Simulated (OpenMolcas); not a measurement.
## Energy and gradient calculation, with input and output: BF2 (part 1 of 2)

The run: energy and gradient calculation of BF2, multiplicity 2. Method and program: SVWN5/cc-pVTZ, UKS (OpenMolcas 26.06).

The geometry comes from this level: PBE0-D4/def2-TZVP.

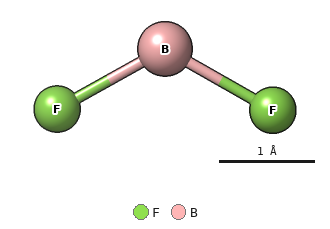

The structure (ball-and-stick view, seen on its broad side).

Input file
```
* BF2 Kohn-Sham DFT

&GATEWAY
  BasLib
  $CurrDir
  Coord
  3
  angstrom
  F        0.513100      -1.044300       0.160000
  B        0.279000       0.240500       0.181300
  F       -0.802900       0.738900      -0.354600
  Basis
  cc-pVTZ
  Group
  NoSym

&SEWARD
  GridInput
  Grid=UltraFine
  End of Grid

&SCF
  UHF
  Spin
  2
  KSDFT
  SVWN5
  Thresholds
  1e-10 1e-07 1e-07 1e-05
  PrOrbitals
  1 1

&ALASKA
```

Launched with:
```bash
export MOLCAS_MEM=1860
pymolcas run.input > run.log
```

The program's output
```
--- Start Module: gateway ---

                                              &GATEWAY

                       available to each process: 1.9 GB of memory, 1 thread

 Basis Set     1 Label: F.CC-PVTZ
 Basis set is read from library:.
 basistype.tbl is not found

 Basis Set     2 Label: B.CC-PVTZ
 Basis set is read from library:.
 basistype.tbl is not found

 Basis Set     3 Label: F.CC-PVTZ
 Basis set is read from library:.
 basistype.tbl is not found

++    Symmetry information:
      ---------------------

                    Character Table for C1

                             E
                    a        1  x, y, xy, Rz, z, xz, Ry, yz, Rx, I
--

++    Basis set information:
      ----------------------

      Basis set label: F.CC-PVTZ.........

      Electronic valence basis set:
      ------------------
      Associated Effective Charge   9.000000 au
      Associated Actual Charge      9.000000 au
      Nuclear Model: Point charge

      Shell  nPrim  nBasis  Cartesian Spherical Contaminant
         s      10       4        X
         p       5       3        X
         d       2       2                 X
         f       1       1                 X

      Basis set label: B.CC-PVTZ.........

      Electronic valence basis set:
      ------------------
      Associated Effective Charge   5.000000 au
      Associated Actual Charge      5.000000 au
      Nuclear Model: Point charge

      Shell  nPrim  nBasis  Cartesian Spherical Contaminant
         s      10       4        X
         p       5       3        X
         d       2       2                 X
         f       1       1                 X

      Basis set label: F.CC-PVTZ.........

      Electronic valence basis set:
      ------------------
      Associated Effective Charge   9.000000 au
      Associated Actual Charge      9.000000 au
      Nuclear Model: Point charge

      Shell  nPrim  nBasis  Cartesian Spherical Contaminant
         s      10       4        X
         p       5       3        X
         d       2       2                 X
         f       1       1                 X
--

++    Molecular structure info:
      -------------------------

                    ************************************************
                    **** Cartesian Coordinates / bohr, angstrom ****
                    ************************************************

     Center  Label                x              y              z                     x              y              z
        1      F1               0.969618      -1.973441       0.302356              0.513100      -1.044300       0.160000
        2      B2               0.527234       0.454479       0.342607              0.279000       0.240500       0.181300
        3      F3              -1.517261       1.396319      -0.670097             -0.802900       0.738900      -0.354600

                    ***************************************
                    *    InterNuclear Distances / bohr    *
                    ***************************************

               1 F1            2 B2            3 F3
    1 F1       0.000000
    2 B2       2.468222        0.000000
    3 F3       4.299478        2.468317        0.000000

                    *******************************************
                    *    InterNuclear Distances / angstrom    *
                    *******************************************

               1 F1            2 B2            3 F3
    1 F1       0.000000
    2 B2       1.306127        0.000000
    3 F3       2.275186        1.306177        0.000000

                    **************************************
                    *    Valence Bond Angles / degree    *
                    **************************************
                          Atom centers                 Phi
                      1 F1       2 B2       3 F3       121.14
--

            Nuclear Potential Energy             55.30228428 au

--- Stop Module: gateway /rc=_RC_ALL_IS_WELL_ ---

--- Start Module: seward ---

                                              &SEWARD

                       available to each process: 1.9 GB of memory, 1 thread

               SEWARD will generate:
                  Multipole Moment integrals up to order  2
                  Kinetic Energy integrals
                  Nuclear Attraction integrals (point charge)
                  One-Electron Hamiltonian integrals
                  Velocity integrals
                  Orbital angular momentum around ( -0.0939  -0.1216  -0.0656 )
                  Velocity quadrupole around ( -0.0939  -0.1216  -0.0656 )
                  Two-Electron Repulsion integrals

                   Integrals are discarded if absolute value <: 1.00E-14
                   Integral cutoff threshold is set to       <: 1.00E-16

            Nuclear Potential Energy             55.30228428 au

      Basis set specifications :
      Symmetry species         a
      Basis functions           90

--- Stop Module: seward /rc=_RC_ALL_IS_WELL_ ---
--- Module seward spent 2 seconds ---

--- Start Module: scf ---

                                                &SCF

                       available to each process: 1.9 GB of memory, 1 thread

++    Input section:
      --------------

      Header of the integral files:

      Cartesian coordinates in angstrom:
      -----------------------------------------------------
      No.  Label        X            Y            Z
      -----------------------------------------------------
       1   F1         0.51310000  -1.04430000   0.16000000
       2   B2         0.27900000   0.24050000   0.18130000
       3   F3        -0.80290000   0.73890000  -0.35460000
      -----------------------------------------------------
      Nuclear repulsion energy =   55.30228428
--

++    Orbital specifications:
      -----------------------

      Symmetry species               1
                                     a
      Frozen orbitals                0
      Occupied orbitals alpha       12
      Occupied orbitals beta        11
      Secondary orbitals alpha      78
      Secondary orbitals beta       79
      Deleted orbitals               0
      Total number of orbitals      90
      Number of basis functions     90
--

      Molecular charge                           0.000

      Numerical integration parameters
      --------------------------------
      Radial quadrature type:                         MHL
      Size of radial grid:                            99
      Lebedev angular grid:                           41
      Angular grid pruned with the crowding factor:  1.00E+10
                                 and fading factor:  1.00E+01
      Screening threshold for integral computation:   1.00E-11
      Radial quadrature accuracy:                     1.00E-25
      Maximum batch size:                             128
      AO values are stored on disk
      The same grid will be used for all iterations.

      DFT functional specifications
      -----------------------------
      Using Libxc version: 6.2.2
      Please cite the following reference:
      S. Lehtola, C. Steigemann, M. J.T. Oliveira, and M. A.L. Marques.,  SoftwareX 7, 1–5 (2018) doi:10.1016/j.softx.2017.11.002

      * Slater exchange
        - P. A. M. Dirac.,  Math. Proc. Cambridge Philos. Soc. 26, 376 (1930) doi:10.1017/S0305004100016108
        - F. Bloch.,  Z. Phys. 57, 545 (1929) doi:10.1007/BF01340281
      * Vosko, Wilk & Nusair (VWN5)

++    Optimization specifications:
      ----------------------------

      SCF Algorithm: Conventional USCF
      D(i)-D(i-1) density differences are used
      Number of density matrices in core                 5
      Maximum number of NDDO SCF iterations            400
      Maximum number of HF SCF iterations              400
      Threshold for SCF energy change             1.00E-10
      Threshold for density matrix                1.00E-07
      Threshold for Fock matrix                   1.00E-07
      Threshold for linear dependence             1.00E-09
      Threshold at which DIIS is turned on        1.50E-01
      Maximum depth in the DIIS procedure                5
      Maximum depth in the BFGS Hessian update          30
      Threshold at which QNR/C2DIIS is turned on  7.50E-02
      Threshold for Norm(delta) (QNR/C2DIIS)      1.00E-05
      All orbitals punched on: UHFORB
--

      Input vectors read from INPORB
      Orbital file label: *Guess orbitals

++ Convergence information
                               UHF SVWN5      iterations: Energy and convergence statistics

Iter     Tot. SVWN5      One-elec.       Two-elec.     Energy      Max Dij or  Max Fij      DNorm      TNorm      AccCon     Time
         Energy          Energy          Energy        Change      Delta Norm                                                in Sec.
   1  -222.845260905  -444.683651570   166.536106381   0.00E+00    5.62E-01*   2.86E-01*    7.24E+00   1.35E+02   None         1.
   2  -222.720230493  -440.147772076   162.125257298   1.25E-01*   2.31E-01*   1.11E-01*    5.60E+00   1.33E+02   EDIIS        1.
   3  -223.085837535  -446.409945375   168.021823556  -3.66E-01*   2.36E-01*   5.09E-02*    2.21E+00   1.35E+02   EDIIS        1.
   4  -223.042324812  -440.902856631   162.558247534   4.35E-02*   3.49E-02*   2.75E-02*    1.19E+00   1.33E+02   EDIIS        1.
   5  -223.119305703  -443.740488016   165.318898028  -7.70E-02*   7.78E-03*   4.63E-03*    2.18E-01   1.34E+02   c2DIIS       1.
   6  -223.120892200  -444.208195902   165.785019417  -1.59E-03*   2.58E-02*   2.29E-03*    4.30E-02   1.35E+02   QNRc2DIIS    1.
   7  -223.120817731  -444.312697863   165.889595847   7.45E-05*   1.60E-02*   4.21E-03*    6.36E-02   1.35E+02   QNRc2DIIS    1.
   8  -223.120933959  -444.210022347   165.786804104  -1.16E-04*   2.16E-03*   5.23E-04*    3.66E-02   1.35E+02   QNRc2DIIS    1.
   9  -223.120936644  -444.229444479   165.806223550  -2.69E-06*   1.44E-04*   2.54E-05*    7.32E-03   1.35E+02   QNRc2DIIS    1.
  10  -223.120936649  -444.229331568   165.806110634  -5.75E-09*   5.02E-05*   1.24E-05*    3.89E-04   1.35E+02   QNRc2DIIS    1.
  11  -223.120936650  -444.229303090   165.806082155  -9.98E-10*   1.29E-05*   1.62E-06*    1.03E-04   1.35E+02   QNRc2DIIS    1.
  12  -223.120936650  -444.229307549   165.806086614  -4.19E-11    3.22E-06    3.82E-07*    3.10E-05   1.35E+02   QNRc2DIIS    1.
  13  -223.120936650  -444.229305841   165.806084906  -2.33E-12    8.89E-07    1.09E-07*    7.58E-06   1.35E+02   QNRc2DIIS    1.
  14  -223.120936650  -444.229305437   165.806084502  -5.12E-13    1.59E-07    2.92E-08     2.11E-06   1.35E+02   QNRc2DIIS    1.

       Convergence after  14 Iterations
--

 *****************************************************************************************************************************
 *                                             SCF/KS-DFT Program, Final results                                             *
 *                                                       Final Results                                                       *
 *****************************************************************************************************************************
```

The OpenMolcas run behind this (3 atoms in its input) took 15 s on one thread of Arm Neoverse V2. The host was shared with other jobs, which can slow a run.
